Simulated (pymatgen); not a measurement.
# X-ray powder lines of EuAl₂Si₂

EuAl₂Si₂ is trigonal, space group P3̄m1 (No. 164). What is shown is a simulation from the crystal structure: Cu Kα radiation (1.5418 Å), from 10° to 75°, kinematic theory, B factors of 1.1 to 1.6 Å². Lines under 0.5 % of the strongest are left out.

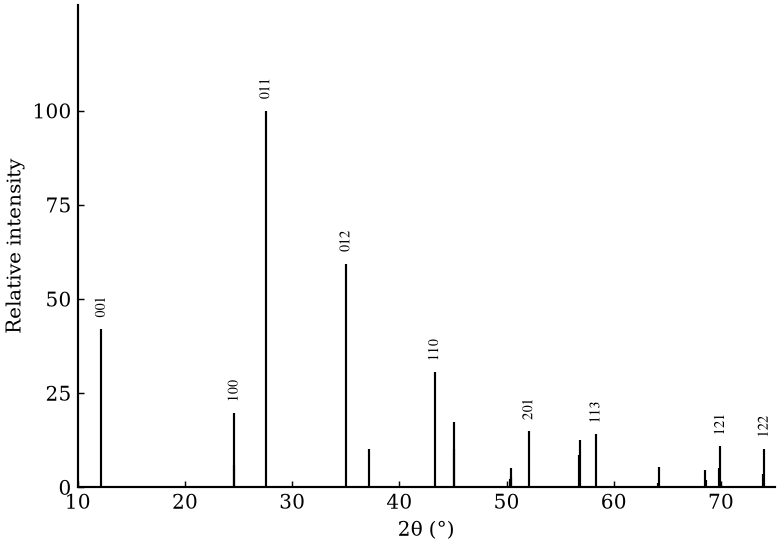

**(110) stands at 43.28° and (001) at 12.19°. What are a and c of this trigonal cell?** (110) gives a = d√(4(h² + hk + k²)/3) = 2.091 × 2.000 = 4.18 Å; (001) gives c = d = 7.259 Å.

**Where would the line at 43.28° stand with Co Kα radiation (1.79026 Å)?** The spacing stays at 2.091 Å, so sin θ = 1.79026 / (2 × 2.091) = 0.4283 and 2θ = 50.7°.

**Which spacing of lattice planes gives the strongest line?** d = λ / (2 sin θ) = 1.5418 / (2 × sin 13.765°) = 3.240 Å; the planes are (011).

Measured cost: 1.5 s on 1 thread of Arm Neoverse V1, shared host (pymatgen, X-ray powder pattern, EuAl2Si2).
